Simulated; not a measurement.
# Preparing Ba2ZrO4 (I4/mmm) as a host crystal, part 2 of 3

Before any defect goes in: Ba2ZrO4 (I4/mmm) at rest, and how it screens a charge.

Plane-wave PAW DFT, PBEsol; relaxation of the host's cell and atoms; PAW set soft_1 (the session's first sound run).

So far. Step 3 (Dielectric tensors of the host): The principal values of the electronic dielectric tensor are 4.51, 4.51 and 4.67. The principal values of the static dielectric tensor are 21.31, 57.83 and 57.83. The relaxed cell has a = 4.172, c = 13.325 Å (conventional setting).

### 4. Primitive cell on a dense mesh

A dense mesh gives the host's converged energy, against which the supercell's sampling is tested.

This step: plane-wave PAW DFT, PBEsol; single point of the host's primitive cell on a dense mesh; PAW set soft_1.

dense/input.yaml reads:

```yaml
crystal:
  lattice:
    - [-2.0860296917, 2.0860296917, 6.6623689757]
    - [2.0860296917, -2.0860296917, 6.6623689757]
    - [2.0860296917, 2.0860296917, -6.6623689757]
  atoms:
    - { symbol: Ba, position: [0.6470739644, 0.6470739644, 0.0] }
    - { symbol: Ba, position: [0.3529260356, 0.3529260356, 0.0] }
    - { symbol: Zr, position: [0.0, 0.0, 0.0] }
    - { symbol: O, position: [0.8417086985, 0.8417086985, 0.0] }
    - { symbol: O, position: [0.1582913015, 0.1582913015, 0.0] }
    - { symbol: O, position: [0.5, 0.0, 0.5] }
    - { symbol: O, position: [0.0, 0.5, 0.5] }
basis:
  ecutwfc: 420
  xc_grid: 2
hamiltonian:
  xc: pbesol
  pseudopotentials: { kind: paw, paw: { folder: soft_1 }, xc_functional: pbe }
kpoints:
  mp_grid: { grid: [9, 9, 9] }
scf:
  occupations: { method: fermi_dirac, width: 0.01 }
  max_iter: 80
```

Run with:

```sh
> dft run input.yaml --threads 4 --pin off --max-ram 15073MiB --backend cpu --events-out ev --progress --plain --runs-dir out
```

Numbers of over 12 decimals in the logs are rounded to 6 here.

Log:

```text
[...]
Crystal: 7 atoms, lattice volume = 115.966 Å³
Basis set: ecut = 420 eV, 2243 PW (Γ), FFT grids on a1+a3, a2+a3, a3, exchange–correlation on 60×60×100 points (8 copies of the dense FFT grid, shifted against one another)
Bands: 35, of which v1, the nominal top of the filled ones, is band 28 counted from 1 (27 counted from 0)
Symmetry: 16 space group operations
[...]
k-points: 75 of 729
[...]
SCF iter   1: F=—  HF=-18110.635772 eV  |F-HF|=—  |Δ(HF+E_count)|=         —  Δρ=7.25e-2  dr2=5.41e0  ethr=3.10e-3  ⟨swp⟩=8.9  Hψ=13872  notcnv=0
[...]
SCF iter   9: F=-18109.592100 eV  HF=-18109.592100 eV  |F-HF|=8.84e-10  |Δ(HF+E_count)|=   5.42e-7  Δρ=3.65e-6  dr2=1.29e-8  ethr=2.07e-10  ⟨swp⟩=3.0  Hψ=6996  notcnv=0
SCF 1 converged in 9 iterations: F = -18109.592100 eV  dr2 = 1.29e-8
[...]
SCF converged after 9 iterations
Free energy (F): -18109.592100 eV
[...]
Internal energy: -18109.592100 eV  (E = F + TS)
E sigma→0 (E₀):  -18109.592100 eV
Fermi energy:    10.646464 eV
[...]
```

Elapsed: 2.3 s, on 4 threads of AMD EPYC 9R14 (Zen 4), shared host; peak memory 0.62 GiB; 8.7 s of CPU time.

### 5. Self-consistent run

This step: plane-wave PAW DFT, PBEsol; single point of the defect-free supercell, a test of its k-points; PAW set soft_1.

System of this step: Ba2ZrO4 (I4/mmm). It takes space group I4/mmm (No. 139, tetragonal). Conventional cell: a = 4.172 Å, b = 4.172 Å, c = 13.325 Å, α = 90.00°, β = 90.00°, γ = 90.00°. Nearest to Ba lie 9 O at 2.59 to 2.95 Å. Nearest to Zr lie 6 O at 2.09 to 2.11 Å. Nearest to O lie 1 Zr at 2.11 Å and 5 Ba at 2.59 to 2.95 Å. O has 2 Zr at 2.09 Å and 4 Ba at 2.86 Å nearest. Farther neighbours and most contacts between anions are not listed.

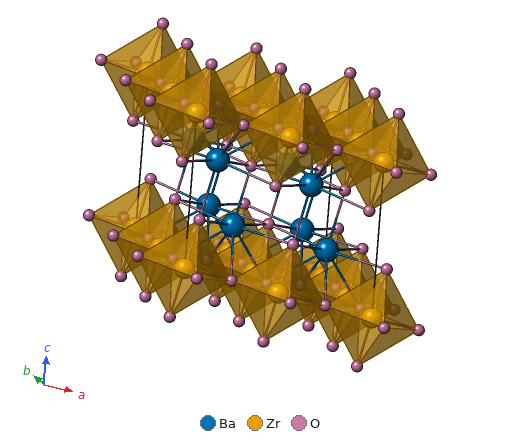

The cell of this step (barium blue, zirconium orange, oxygen pink). Some periodic images of atoms are drawn too.

pristine.sampling/input.yaml reads:

```yaml
crystal:
  lattice:
    - [0.0, -8.344118767, 0.0]
    - [8.344118767, 0.0, 0.0]
    - [-2.0860296917, 2.0860296917, 6.6623689757]
  atoms:
    - { symbol: Ba, position: [0.3235369822, 0.3235369822, 0.2941479288] }
    - { symbol: Ba, position: [0.1764630178, 0.1764630178, 0.7058520712] }
    - { symbol: Zr, position: [0.0, 0.0, 0.0] }
    - { symbol: O, position: [0.4208543492, 0.4208543492, 0.683417397] }
    - { symbol: O, position: [0.0791456508, 0.0791456508, 0.316582603] }
    - { symbol: O, position: [0.25, 0.0, 0.0] }
    - { symbol: O, position: [0.0, 0.25, 0.0] }
    - { symbol: Ba, position: [0.3235369822, 0.8235369822, 0.2941479288] }
    - { symbol: Ba, position: [0.1764630178, 0.6764630178, 0.7058520712] }
    - { symbol: Zr, position: [0.0, 0.5, 0.0] }
    - { symbol: O, position: [0.4208543492, 0.9208543492, 0.683417397] }
    - { symbol: O, position: [0.0791456508, 0.5791456508, 0.316582603] }
    - { symbol: O, position: [0.25, 0.5, 0.0] }
    - { symbol: O, position: [0.0, 0.75, 0.0] }
    - { symbol: Ba, position: [0.8235369822, 0.3235369822, 0.2941479288] }
    - { symbol: Ba, position: [0.6764630178, 0.1764630178, 0.7058520712] }
    - { symbol: Zr, position: [0.5, 0.0, 0.0] }
    - { symbol: O, position: [0.9208543492, 0.4208543492, 0.683417397] }
    - { symbol: O, position: [0.5791456508, 0.0791456508, 0.316582603] }
    - { symbol: O, position: [0.75, 0.0, 0.0] }
    - { symbol: O, position: [0.5, 0.25, 0.0] }
    - { symbol: Ba, position: [0.8235369822, 0.8235369822, 0.2941479288] }
    - { symbol: Ba, position: [0.6764630178, 0.6764630178, 0.7058520712] }
    - { symbol: Zr, position: [0.5, 0.5, 0.0] }
    - { symbol: O, position: [0.9208543492, 0.9208543492, 0.683417397] }
    - { symbol: O, position: [0.5791456508, 0.5791456508, 0.316582603] }
    - { symbol: O, position: [0.75, 0.5, 0.0] }
    - { symbol: O, position: [0.5, 0.75, 0.0] }
basis:
  ecutwfc: 420
  xc_grid: 2
hamiltonian:
  xc: pbesol
  pseudopotentials: { kind: paw, paw: { folder: soft_1 }, xc_functional: pbe }
kpoints:
  mp_grid: { grid: [1, 1, 1] }
scf:
  occupations: { method: fermi_dirac, width: 0.01 }
  max_iter: 80
```

Log:

```text
[...]
Crystal: 28 atoms, lattice volume = 463.863 Å³
Basis set: ecut = 420 eV, 9053 PW (Γ), exchange–correlation on 120×120×100 points (8 copies of the dense FFT grid, shifted against one another)
Bands: 140, of which v1, the nominal top of the filled ones, is band 112 counted from 1 (111 counted from 0)
Symmetry: 16 space group operations
[...]
k-points: 1
[...]
SCF iter   1: F=—  HF=-72440.226585 eV  |F-HF|=—  |Δ(HF+E_count)|=         —  Δρ=6.98e-2  dr2=2.00e1  ethr=3.10e-3  ⟨swp⟩=7.0  Hψ=625  notcnv=0  defer=6
[...]
SCF iter   9: F=-72436.416440 eV  HF=-72436.416440 eV  |F-HF|=1.41e-8  |Δ(HF+E_count)|=   1.99e-6  Δρ=2.80e-6  dr2=3.16e-8  ethr=2.07e-10  ⟨swp⟩=3.0  Hψ=357  notcnv=0
SCF 1 converged in 9 iterations: F = -72436.416440 eV  dr2 = 3.16e-8
[...]
SCF converged after 9 iterations
Free energy (F): -72436.416440 eV
[...]
Internal energy: -72436.416440 eV  (E = F + TS)
E sigma→0 (E₀):  -72436.416440 eV
Fermi energy:    10.571678 eV
[...]
```

Wall time 1.2 s (4 threads); peak memory 0.61 GiB; 3.8 s of CPU time.

Numbers from this step:

| Property | Result |
| --- | --- |
| energy over dense mesh | 0.06971 eV/atom |

### 6. Defect free supercell relaxed from its symmetric sites

This cell, the one that will hold the defects, is built from the relaxed host. Its coarser k-points can move the atoms a little, so it is relaxed from the symmetric sites, as the reference for the test of stability.

This step: plane-wave PAW DFT, PBEsol; relaxation of the defect-free supercell from its symmetric sites; PAW set soft_1.

pristine.symmetric/input.yaml, as its differences from pristine.sampling/input.yaml of step 5:

```diff
@@ -41,3 +41,3 @@
 kpoints:
-  mp_grid: { grid: [1, 1, 1] }
+  mp_grid: { grid: [2, 2, 2], shift: [0.5, 0.5, 0.5] }
 scf:
@@ -45 +45,12 @@
   max_iter: 80
+output:
+  forces: true
+relax:
+  f_tol: 0.01
+  max_steps: 60
+  escape_saddle: false
+checkpoint:
+  write: "../pristine.symmetric.run"
+  compress: false
+  write_wavefunctions: false
+  write_every: 100000
```

Log:

```text
[...]
Crystal: 28 atoms, lattice volume = 463.863 Å³
Basis set: ecut = 420 eV, 9053 PW (Γ), exchange–correlation on 120×120×100 points (8 copies of the dense FFT grid, shifted against one another)
Bands: 140, of which v1, the nominal top of the filled ones, is band 112 counted from 1 (111 counted from 0)
Symmetry: 16 space group operations
[...]
k-points: 3 of 8
[...]
SCF iter   1: F=—  HF=-72442.592651 eV  |F-HF|=—  |Δ(HF+E_count)|=         —  Δρ=7.28e-2  dr2=2.19e1  ethr=3.10e-3  ⟨swp⟩=6.7  Hψ=1858  notcnv=0  defer=34
[...]
SCF iter   9: F=-72438.399925 eV  HF=-72438.399925 eV  |F-HF|=1.16e-8  |Δ(HF+E_count)|=   2.04e-6  Δρ=3.09e-6  dr2=4.18e-8  ethr=9.24e-10  ⟨swp⟩=2.0  Hψ=1308  notcnv=0
SCF 1 converged in 9 iterations: F = -72438.399925 eV  dr2 = 4.18e-8
[...]
relax step   1: F+E_penalty+E_count = -72438.39992518 eV  Δ(F+E_penalty+E_count) = +0.000e0 eV  max|allowed force component| = 1.689e-3 eV/Å  Δτ_max = 0.0000 Å  (9 SCF iters, dr2 threshold 2.50e-6 eV, accepted)
[...]
SCF iter   2: F=-72438.399925 eV  HF=-72438.399925 eV  |F-HF|=8.56e-9  |Δ(HF+E_count)|=   9.37e-5  Δρ=1.75e-6  dr2=1.56e-8  ethr=1.79e-11  ⟨swp⟩=4.0  Hψ=1440  notcnv=0
SCF 2 converged in 2 iterations: F = -72438.399925 eV  dr2 = 1.56e-8
relax step   2: F+E_penalty+E_count = -72438.39992519 eV  Δ(F+E_penalty+E_count) = -8.760e-9 eV  max|allowed force component| = 1.717e-3 eV/Å  Δτ_max = 0.0000 Å  (2 SCF iters, accepted)
SCF converged after 2 iterations
Free energy (F): -72438.399925 eV
[...]
Internal energy: -72438.399925 eV  (E = F + TS)
E sigma→0 (E₀):  -72438.399925 eV
Fermi energy:    10.914474 eV
[...]
--- Forces (eV/Å), atoms counted from 1 ---
  atom   1  Ba     0.00046051    -0.00046051     0.00171727
  atom   2  Ba    -0.00046051     0.00046051    -0.00171727
  atom   3  Zr    -0.00000000     0.00000000     0.00000000
  atom   4  O     -0.00030258     0.00030258     0.00002272
  atom   5  O      0.00030258    -0.00030258    -0.00002272
  atom   6  O      0.00000000    -0.00000000    -0.00000000
  atom   7  O      0.00000000     0.00000000     0.00000000
  atom   8  Ba     0.00046051    -0.00046051     0.00171727
  atom   9  Ba    -0.00046051     0.00046051    -0.00171727
  atom  10  Zr    -0.00000000     0.00000000     0.00000000
  atom  11  O     -0.00030258     0.00030258     0.00002272
  atom  12  O      0.00030258    -0.00030258    -0.00002272
  atom  13  O      0.00000000     0.00000000     0.00000000
  atom  14  O      0.00000000     0.00000000     0.00000000
  atom  15  Ba     0.00046051    -0.00046051     0.00171727
  atom  16  Ba    -0.00046051     0.00046051    -0.00171727
  atom  17  Zr    -0.00000000     0.00000000     0.00000000
  atom  18  O     -0.00030258     0.00030258     0.00002272
  atom  19  O      0.00030258    -0.00030258    -0.00002272
  atom  20  O      0.00000000     0.00000000    -0.00000000
  atom  21  O      0.00000000     0.00000000    -0.00000000
  atom  22  Ba     0.00046051    -0.00046051     0.00171727
  atom  23  Ba    -0.00046051     0.00046051    -0.00171727
  atom  24  Zr    -0.00000000    -0.00000000    -0.00000000
  atom  25  O     -0.00030258     0.00030258     0.00002272
  atom  26  O      0.00030258    -0.00030258    -0.00002272
  atom  27  O      0.00000000     0.00000000    -0.00000000
  atom  28  O      0.00000000     0.00000000    -0.00000000
  max |Σ_I F_I| component: 4.07e-18 eV/Å
--- Relaxed structure (2 steps of the walk, 2 accepted, 0 SCFs on fresh bases) ---
  F+E_penalty+E_count = -72438.39992519 eV   max|allowed force component| = 1.717e-3 eV/Å
  atoms:
    - { symbol: Ba, position: [0.3235369822, 0.3235369822, 0.294148] }
    - { symbol: Ba, position: [0.1764630178, 0.1764630178, 0.705852] }
    - { symbol: Zr, position: [0.0, 0.0, 0.0] }
    - { symbol: O, position: [0.4208543492, 0.4208543492, 0.683417] }
    - { symbol: O, position: [0.079146, 0.079146, 0.316583] }
    - { symbol: O, position: [0.250000, 0.0, 0.0] }
    - { symbol: O, position: [0.0, 0.250000, 0.0] }
    - { symbol: Ba, position: [0.3235369822, 0.823537, 0.294148] }
    - { symbol: Ba, position: [0.1764630178, 0.6764630178, 0.705852] }
    - { symbol: Zr, position: [0.0, 0.500000, 0.0] }
    - { symbol: O, position: [0.4208543492, 0.9208543492, 0.683417] }
    - { symbol: O, position: [0.079146, 0.5791456508, 0.316583] }
    - { symbol: O, position: [0.250000, 0.500000, 0.0] }
    - { symbol: O, position: [0.0, 0.75, 0.0] }
    - { symbol: Ba, position: [0.823537, 0.3235369822, 0.294148] }
    - { symbol: Ba, position: [0.6764630178, 0.1764630178, 0.705852] }
    - { symbol: Zr, position: [0.500000, 0.0, 0.0] }
    - { symbol: O, position: [0.9208543492, 0.4208543492, 0.683417] }
    - { symbol: O, position: [0.5791456508, 0.079146, 0.316583] }
    - { symbol: O, position: [0.75, 0.0, 0.0] }
    - { symbol: O, position: [0.500000, 0.250000, 0.0] }
    - { symbol: Ba, position: [0.823537, 0.823537, 0.294148] }
    - { symbol: Ba, position: [0.6764630178, 0.6764630178, 0.705852] }
    - { symbol: Zr, position: [0.500000, 0.500000, 0.0] }
    - { symbol: O, position: [0.9208543492, 0.9208543492, 0.683417] }
    - { symbol: O, position: [0.5791456508, 0.5791456508, 0.316583] }
    - { symbol: O, position: [0.75, 0.500000, 0.0] }
    - { symbol: O, position: [0.500000, 0.75, 0.0] }
```

It took 3.3 s on 4 threads; peak memory 1.3 GiB; 12 s of CPU time.

No atom moved by 0.005 Å in the relaxation.

[end of part 2 of 3]

[Logs are printed without paths, hosts, clocks, repeated set-up lines and the standing remarks that a program may print on its own settings, such as how far it seeks lower states.]

[Hosts, paths, dates, database ids (printed as entryN), source tags and the programs' standing remarks are cut or masked in the printed files.]

[Runs of the host that timed out are not shown.]

[For some hosts the program warned that the k-mesh of the response run may be too coarse for force constants and the static dielectric constant; such warnings are not always shown.]
